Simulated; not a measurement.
# Lattice vibrations of CdS along high-symmetry lines

Greenockite (CdS), hexagonal, space group P6₃mc (No. 186), a = 4.074 Å and c = 6.638 Å. Frequencies computed with LDA by finite displacements in a 3 × 3 × 2 supercell (a plane-wave cutoff of 420 eV and 6 × 6 × 4 k-points for the unit cell), at the computed lattice constants. The density of states beside it is slightly smoothed.

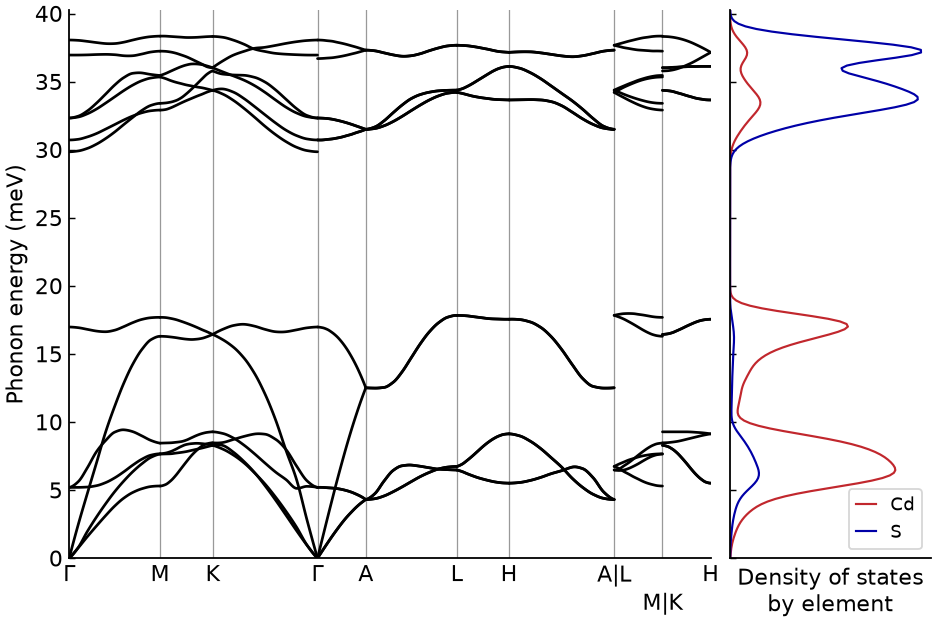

**What is the highest frequency on the path, in meV and in THz?** 38.3 meV, which is 9.27 THz.

**Which of the acoustic branches coincide along a line from Γ?** Along Γ–A, for example, the two lowest branches coincide: they are the transverse acoustic pair, which reaches 4.3 meV at A.

**How many atoms does the primitive cell hold, judging by the number of branches?** Four: there are 12 branches, three for each atom.

**What is the widest gap in the spectrum on these lines?** It runs from 18.0 to 29.9 meV, with six branches below it.

Cd has most of the kinetic energy under the gap (about 90 %), S over it (about 90 %).

Cost of the run (finite-displacement phonons and thermal conductivity, LDA, CdS, 4 atoms in the unit cell, k-mesh 6×6×4, cutoff 420 eV, supercell 3×3×2, third-order supercell 3×3×2, dense mesh 15×15×7): 5.8 min of wall time on 1 × NVIDIA GB200 with 18 threads of Arm Neoverse V2, shared host.
